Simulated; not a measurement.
# A hop: V_O in YScO₃

An O vacancy in YScO₃ (Pnma), in a supercell of 40 atoms. A path for an O atom between two relaxed sites was found by the nudged elastic band method with five images, the highest of which climbs to the saddle (LDA). Points are images; the line only guides the eye.

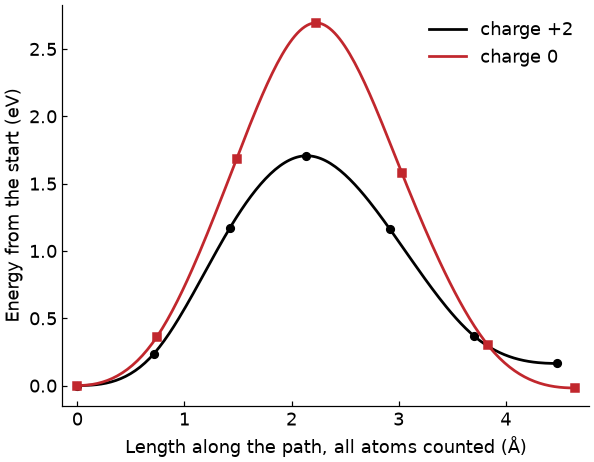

The hop is easiest in charge state +2 and hardest in 0. The barrier in charge state +2 is 1.71 eV forwards and 1.54 eV back; the end lies 0.16 eV above the start. At the highest image the moving O atom is 1.92 Å from its nearest neighbour, a Sc atom, against 2.04 Å at the start. The barrier in charge state 0 is 2.69 eV, the same both ways to within 0.02 eV. With an assumed attempt frequency of 10¹³ per second, that means practically no hops at 300 K in charge state +2. No image-charge correction is applied; it largely cancels along a path at fixed charge. The host's structure is taken as given; whether YScO₃ has it at room conditions isn't tested.

Values given without a source come from calculations.

Run times and hardware (nudged elastic band, LDA, Y8Sc8O23, 39 atoms, k-mesh 1×1×1, cutoff 420 eV), all on 4 threads of Arm Neoverse V2, shared host:

| charge | wall time |
| --- | --- |
| +2 | 10 min |
| 0 | 9.3 min |
